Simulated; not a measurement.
**Run report: Ti₁₅ReO₃₂ (charge +1), single-point calculation (part 1 of 3)**

Ti₁₅ReO₃₂ (defect cell, 48 atoms in the cell, total charge +1), computed with DFT PBE, scalar-relativistic, plane waves, PAW, spin-polarised.

The structure derives from a Materials Project entry.

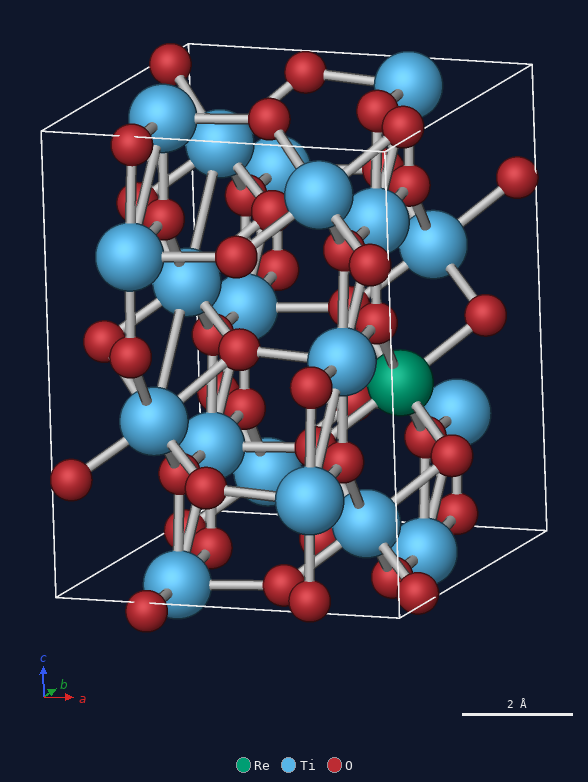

The structure (ball-and-stick view of the cell of the calculation, seen slightly off an axis). An atom can appear more than once, as a periodic image.

**Input file**
```yaml
crystal:
  lattice:
    - [0.0, 0.0, 6.574804]
    - [5.94632, -6.574738, 0.0]
    - [5.94632, 6.574738, 0.0]
  atoms:
    - { symbol: Re, position: [0.7504231819, 0.6257444407, 0.3762056639], spin: 1.1 }
    - { symbol: Ti, position: [0.2502075306, 0.6161247241, 0.8686188347] }
    - { symbol: Ti, position: [0.2503991339, 0.1180896513, 0.3666383573] }
    - { symbol: Ti, position: [0.7500474076, 0.1227322283, 0.8732779523] }
    - { symbol: Ti, position: [0.2503581856, 0.867464438, 0.1177395065] }
    - { symbol: Ti, position: [0.7500329831, 0.875421228, 0.6258767931], spin: 0.07 }
    - { symbol: Ti, position: [0.7497667492, 0.3713601304, 0.1219721614] }
    - { symbol: Ti, position: [0.2503390664, 0.3672326976, 0.6179616791] }
    - { symbol: Ti, position: [0.7503456211, -0.0040665353, 0.2416434346], spin: 0.07 }
    - { symbol: Ti, position: [0.2498705072, -0.0077495577, 0.7427247832] }
    - { symbol: Ti, position: [0.2500331092, 0.4924488435, 0.2429461277], spin: 0.08 }
    - { symbol: Ti, position: [0.750194458, 0.4912114332, 0.7464225502], spin: 0.07 }
    - { symbol: Ti, position: [0.2496332383, 0.2424842797, -0.0070191799] }
    - { symbol: Ti, position: [0.7503479297, 0.2408567501, 0.4937034123] }
    - { symbol: Ti, position: [0.750331454, 0.7431434093, -0.0086627393] }
    - { symbol: Ti, position: [0.2501951738, 0.7426284986, 0.4931320022], spin: 0.06 }
    - { symbol: O, position: [0.0543225406, 1.0031496513, 0.2538195657] }
    - { symbol: O, position: [0.555567295, 1.0035988719, 0.7540316353] }
    - { symbol: O, position: [0.5522776407, 0.501410794, 0.2517980915], spin: 0.06 }
    - { symbol: O, position: [0.0543173984, 0.503358032, 0.7535675732] }
    - { symbol: O, position: [0.7503771904, 0.030234207, 0.4772710167] }
    - { symbol: O, position: [0.2501864994, 0.0295043877, 0.9761263395] }
    - { symbol: O, position: [0.2503682047, 0.529889273, 0.4756527696] }
    - { symbol: O, position: [0.750397894, 0.5306931272, 0.9767322944] }
    - { symbol: O, position: [0.0537364487, 0.7530414236, 0.0046704151] }
    - { symbol: O, position: [0.5519653721, 0.7549151735, 0.5053933077], spin: 0.2 }
    - { symbol: O, position: [0.5556969558, 0.252705754, 0.0031324103] }
    - { symbol: O, position: [0.0537440079, 0.2542177102, 0.5035568455] }
    - { symbol: O, position: [0.7503429116, 0.2262911517, 0.2811329348] }
    - { symbol: O, position: [0.2502454971, 0.2256842954, 0.7799830287] }
    - { symbol: O, position: [0.2502908897, 0.7252020135, 0.2803893556] }
    - { symbol: O, position: [0.7503810786, 0.7268470407, 0.780724396] }
    - { symbol: O, position: [0.2503605131, 0.2780727138, 0.2245153262] }
    - { symbol: O, position: [0.7503683305, 0.2796253509, 0.7256553079] }
    - { symbol: O, position: [0.7505248462, 0.7813811042, 0.2305797617], spin: 0.2 }
    - { symbol: O, position: [0.2503018695, 0.7805049658, 0.7271254997] }
    - { symbol: O, position: [0.2503188298, 0.4740684694, 0.0285403373] }
    - { symbol: O, position: [0.7503059595, 0.4800925197, 0.5318137809], spin: 0.2 }
    - { symbol: O, position: [0.7503788246, 0.9752211887, 0.0300391341] }
    - { symbol: O, position: [0.2503499712, 0.9766514695, 0.5309464881] }
    - { symbol: O, position: [0.9486607341, 0.7549659037, 0.5054582242], spin: 0.2 }
    - { symbol: O, position: [0.447054368, 0.7531316052, 1.004723748] }
    - { symbol: O, position: [0.44703396, 0.2541791971, 0.5035281126] }
    - { symbol: O, position: [0.944921613, 0.2527005531, 1.003195697] }
    - { symbol: O, position: [0.9485412805, 0.5013904474, 0.2518587131], spin: 0.06 }
    - { symbol: O, position: [0.4464327334, 0.5033479583, 0.7536217564] }
    - { symbol: O, position: [0.4464661867, 0.0031279013, 0.2537705335] }
    - { symbol: O, position: [0.9450153394, 0.003653712, 0.7540588489] }
magnetization:
  spin_polarized: true
total_charge: 1
basis:
  ecutwfc: 420
  fft_grid_basis: typed
kpoints:
  mp_grid: { grid: [2, 2, 2] }
hamiltonian:
  xc: pbe
  pseudopotentials: { kind: paw }
scf:
  occupations: { method: gaussian, width: 0.05 }
output:
  forces: true
  stress: false
  eigenvalues: true
  bader: true
  write_density: true
  volumetric_format: npy
  populations: true
```

Machine: 4 threads of Intel Xeon @ 2.50GHz (Skylake/Cascade Lake), 189 GiB of memory available, shared host.

Launch command:
```bash
dft run input.yaml --threads 4 --pin off --max-ram 10240MiB --backend cpu --events-out ev --progress --plain --runs-dir out
```

**What the program printed**
```
Engine: dft, x86_64-unknown-linux-gnu
Pseudopotentials: kind: paw
Pseudopotential: Re, paw, valence charge 15, recommended cutoff 420 eV (normal), Re.paw
Pseudopotential: Ti, paw, valence charge 12, recommended cutoff 420 eV (normal), Ti.paw
Pseudopotential: O, paw, valence charge 6, recommended cutoff 420 eV (normal), O.paw
Functional definition: PBE
  parameter kappa = 0.804
  parameter beta = 0.06672455060314922
  exchange = pbe_x(kappa = kappa, mu = beta*pi^2/3)
  correlation = pbe_c(beta = beta)
Crystal: 48 atoms, lattice volume = 514.090 Å³
Basis set: ecut = 420 eV, 10071 PW (Γ), exchange–correlation on 90×120×120 points (8 copies of the dense FFT grid, shifted against one another)
Bands: 243, of which v1, the nominal top of the filled ones, is band 193 counted from 1 (192 counted from 0)
Symmetry: 1 space group operations
Space group: P1 (ITA 1), of the structure as read, at distance tolerance 8.0e-5 Å
Magnetic group: BNS 1.1 (UNI 1), of the structure as read, at distance tolerance 8.0e-5 Å
k-points: 8
Non-local potential: Re, projectors of the file, l = 0: 3, l = 1: 2, l = 2: 2, l = 3: 1
Non-local potential: Ti, projectors of the file, l = 0: 3, l = 1: 2, l = 2: 3, l = 3: 1
Non-local potential: O, projectors of the file, l = 0: 2, l = 1: 2, l = 2: 1
PAW form: soft (Blöchl's): semilocal exchange-correlation on the pseudo side does not see the compensation charge
PAW one-centre angular grid: Re, 590 points (default); XC on 64 Gauss nodes
PAW one-centre angular grid: Ti, 590 points (default); XC on 64 Gauss nodes
PAW one-centre angular grid: O, 110 points (default); XC on 64 Gauss nodes
Initial density: superposition of atomic densities (chi_scale 0.1, normalization cell, long waves kept (reshape's long-wave potential 0.01 eV rms))
Starting moments: Σ|m| = 2.37 μB on 12 of 48 sites
Initial wavefunctions: pseudopotential atomic-orbital guess
Functional: x = pbe(κ = 0.804, μ = 0.2195149727645171), c = pbe(β = 0.06672455060314922)
SCF iter   1: F=—  HF=-66588.177398 eV  |F-HF|=—  |Δ(HF+E_count)|=         —  Δρ=3.70e-2 (↑3.70e-2 ↓3.32e-2)  dr2=3.98e1  dr2_m=2.35e-1  M=0.732 μB ∫|m|=0.891 μB  β_m=0.30  ethr=3.10e-3  ⟨swp⟩=4.9  Hψ=12875  notcnv=0  defer=10
Mixer restart at iter 1: flushing history
preconditioner: auto → Kerker (q_TF=auto, 2.601 Å⁻¹)  [metal: Δε(μ)=0.013 eV  Ē_g=9.567 eV  σ=0.050 eV  W_gap=0.14  n_scr=156 (ndim 8)  ℏωp=26.3 eV  f_vac=0.000  D(μ)=22.70/eV (n_scr^D=172)]
spin=Collinear: Kerker preconditioning applied to the charge; magnetization (m = ρ↑ − ρ↓) channel mixes plain (no charge-response kernel on spin).
SCF iter   2: F=—  HF=-66585.367360 eV  |F-HF|=—  |Δ(HF+E_count)|=    2.81e0  Δρ=2.33e-2 (↑2.33e-2 ↓2.21e-2)  dr2=1.68e1  dr2_m=9.47e-2  M=1.089 μB ∫|m|=1.196 μB  β_m=0.51  ethr=3.10e-3  ⟨swp⟩=3.0  Hψ=6577  notcnv=0  defer=541
SCF iter   3: F=—  HF=-66590.343730 eV  |F-HF|=—  |Δ(HF+E_count)|=    4.98e0  Δρ=1.09e-2 (↑1.03e-2 ↓1.09e-2)  dr2=2.73e0  dr2_m=1.27e-2  M=1.141 μB ∫|m|=1.255 μB  β_m=0.64  ethr=3.10e-3  ⟨swp⟩=2.0  Hψ=5677  notcnv=0  defer=561
SCF iter   4: F=—  HF=-66591.695349 eV  |F-HF|=—  |Δ(HF+E_count)|=    1.35e0  Δρ=9.74e-3 (↑9.74e-3 ↓9.01e-3)  dr2=7.45e-1  dr2_m=2.32e-1  M=2.000 μB ∫|m|=2.086 μB  β_m=0.62  ethr=7.07e-4  ⟨swp⟩=2.2  Hψ=6685  notcnv=0  defer=664
SCF iter   5: F=—  HF=-66591.673116 eV  |F-HF|=—  |Δ(HF+E_count)|=   2.22e-2  Δρ=4.87e-3 (↑4.87e-3 ↓4.12e-3)  dr2=1.35e-1  dr2_m=6.74e-2  M=2.000 μB ∫|m|=2.103 μB  β_m=0.81  ethr=1.93e-4  ⟨swp⟩=2.0  Hψ=6200  notcnv=0  defer=664
SCF iter   6: F=—  HF=-66591.767709 eV  |F-HF|=—  |Δ(HF+E_count)|=   9.46e-2  Δρ=2.26e-3 (↑2.20e-3 ↓2.26e-3)  dr2=8.50e-2  dr2_m=4.51e-3  M=2.000 μB ∫|m|=2.140 μB  β_m=0.70  ethr=3.50e-5  ⟨swp⟩=2.5  Hψ=7120  notcnv=0  defer=664
SCF iter   7: F=—  HF=-66591.759213 eV  |F-HF|=—  |Δ(HF+E_count)|=   8.50e-3  Δρ=8.57e-4 (↑8.57e-4 ↓8.40e-4)  dr2=1.07e-2  dr2_m=1.75e-3  M=2.000 μB ∫|m|=2.138 μB  β_m=0.85  ethr=2.20e-5  ⟨swp⟩=2.1  Hψ=5863  notcnv=0  defer=669
SCF iter   8: F=—  HF=-66591.763604 eV  |F-HF|=—  |Δ(HF+E_count)|=   4.39e-3  Δρ=4.94e-4 (↑4.94e-4 ↓4.75e-4)  dr2=6.50e-3  dr2_m=2.62e-5  M=2.000 μB ∫|m|=2.132 μB  β_m=0.85  ethr=2.78e-6  ⟨swp⟩=2.0  Hψ=6866  notcnv=0  defer=662
SCF iter   9: F=—  HF=-66591.764447 eV  |F-HF|=—  |Δ(HF+E_count)|=   8.44e-4  Δρ=2.41e-4 (↑2.41e-4 ↓2.41e-4)  dr2=2.02e-3  dr2_m=2.80e-5  M=2.000 μB ∫|m|=2.132 μB  β_m=0.85  ethr=1.68e-6  ⟨swp⟩=2.0  Hψ=6363  notcnv=0  defer=667
SCF iter  10: F=—  HF=-66591.764475 eV  |F-HF|=—  |Δ(HF+E_count)|=   2.82e-5  Δρ=1.42e-4 (↑1.42e-4 ↓1.40e-4)  dr2=8.42e-4  dr2_m=1.67e-5  M=2.000 μB ∫|m|=2.131 μB  β_m=0.87  ethr=5.23e-7  ⟨swp⟩=2.0  Hψ=5663  notcnv=0  defer=667
SCF iter  11: F=—  HF=-66591.764455 eV  |F-HF|=—  |Δ(HF+E_count)|=   2.02e-5  Δρ=9.09e-5 (↑9.09e-5 ↓8.06e-5)  dr2=2.76e-4  dr2_m=3.60e-6  M=2.000 μB ∫|m|=2.131 μB  β_m=0.85  ethr=2.18e-7  ⟨swp⟩=2.0  Hψ=5523  notcnv=0  defer=667
SCF iter  12: F=—  HF=-66591.764430 eV  |F-HF|=—  |Δ(HF+E_count)|=   2.54e-5  Δρ=5.60e-5 (↑5.60e-5 ↓4.98e-5)  dr2=1.09e-4  dr2_m=8.74e-7  M=2.000 μB ∫|m|=2.131 μB  β_m=0.82  ethr=7.14e-8  ⟨swp⟩=2.1  Hψ=6463  notcnv=0  defer=667
SCF iter  13: F=—  HF=-66591.764421 eV  |F-HF|=—  |Δ(HF+E_count)|=   9.10e-6  Δρ=3.47e-5 (↑3.47e-5 ↓3.11e-5)  dr2=4.81e-5  dr2_m=2.67e-7  M=2.000 μB ∫|m|=2.131 μB  β_m=0.80  ethr=2.84e-8  ⟨swp⟩=2.0  Hψ=5962  notcnv=0  defer=667
SCF iter  14: F=—  HF=-66591.761412 eV  |F-HF|=—  |Δ(HF+E_count)|=   3.01e-3  Δρ=2.31e-5 (↑2.31e-5 ↓2.25e-5)  dr2=1.39e-5  dr2_m=3.98e-8  M=2.000 μB ∫|m|=2.131 μB  β_m=0.84  ethr=1.25e-8  ⟨swp⟩=2.0  Hψ=6928  notcnv=0  defer=667
SCF iter  15: F=—  HF=-66591.761412 eV  |F-HF|=—  |Δ(HF+E_count)|=   1.01e-7  Δρ=1.20e-5 (↑1.20e-5 ↓1.14e-5)  dr2=4.29e-6  dr2_m=6.84e-9  M=2.000 μB ∫|m|=2.131 μB  β_m=0.83  ethr=3.59e-9  ⟨swp⟩=2.0  Hψ=6625  notcnv=0  defer=667
SCF iter  16: F=—  HF=-66591.761412 eV  |F-HF|=—  |Δ(HF+E_count)|=   1.15e-8  Δρ=8.58e-6 (↑8.58e-6 ↓8.02e-6)  dr2=1.82e-6  dr2_m=4.01e-9  M=2.000 μB ∫|m|=2.131 μB  β_m=0.73  ethr=1.11e-9  ⟨swp⟩=2.0  Hψ=6944  notcnv=0  defer=667
SCF iter  17: F=—  HF=-66591.761412 eV  |F-HF|=—  |Δ(HF+E_count)|=   4.46e-8  Δρ=3.95e-6 (↑3.95e-6 ↓3.60e-6)  dr2=3.55e-7  dr2_m=1.57e-9  M=2.000 μB ∫|m|=2.131 μB  β_m=0.84  ethr=4.73e-10  ⟨swp⟩=2.0  Hψ=6933  notcnv=0  defer=667
SCF iter  18: F=—  HF=-66591.761412 eV  |F-HF|=—  |Δ(HF+E_count)|=   9.44e-8  Δρ=2.71e-6 (↑2.71e-6 ↓2.66e-6)  dr2=1.96e-7  dr2_m=4.26e-10  M=2.000 μB ∫|m|=2.131 μB  β_m=0.76  ethr=9.21e-11  ⟨swp⟩=2.0  Hψ=6724  notcnv=0  defer=667
SCF iter  19: F=-66591.761412 eV  HF=-66591.761412 eV  |F-HF|=4.86e-8  |Δ(HF+E_count)|=   6.68e-9  Δρ=1.61e-6 (↑1.61e-6 ↓1.11e-6)  dr2=6.22e-8  dr2_m=1.13e-9  M=2.000 μB ∫|m|=2.131 μB  ethr=2.59e-11  ⟨swp⟩=8.6  Hψ=16457  notcnv=0
SCF 1 converged in 19 iterations: F = -66591.761412 eV  dr2 = 6.22e-8
  greatest PAW one-centre occupation: 1.000 electrons in one spin orbital (limit 2), on the Re atom at site 0 (counted from 0), in its partial waves of l = 0
```

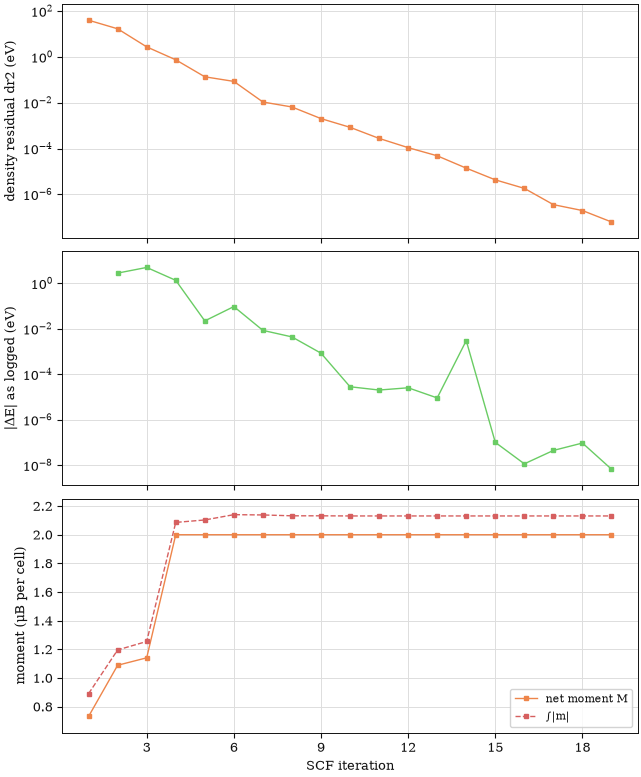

Convergence of the self-consistent field: density residual dr2, size of the energy change and magnetic moment against the SCF iteration. The residual falls at every step. The net moment goes from 0.7 to 2.0 μB per cell.

```
SCF converged after 19 iterations
Magnetization: 2.0000 μB (194.0000 up, 192.0000 down)
Absolute magnetization: 2.1376 μB (∫|ρ↑−ρ↓|, with the PAW one-centre terms)
Spin contamination: 0.0155 ħ² per cell (⟨S²⟩ above its minimum at these occupations)
```
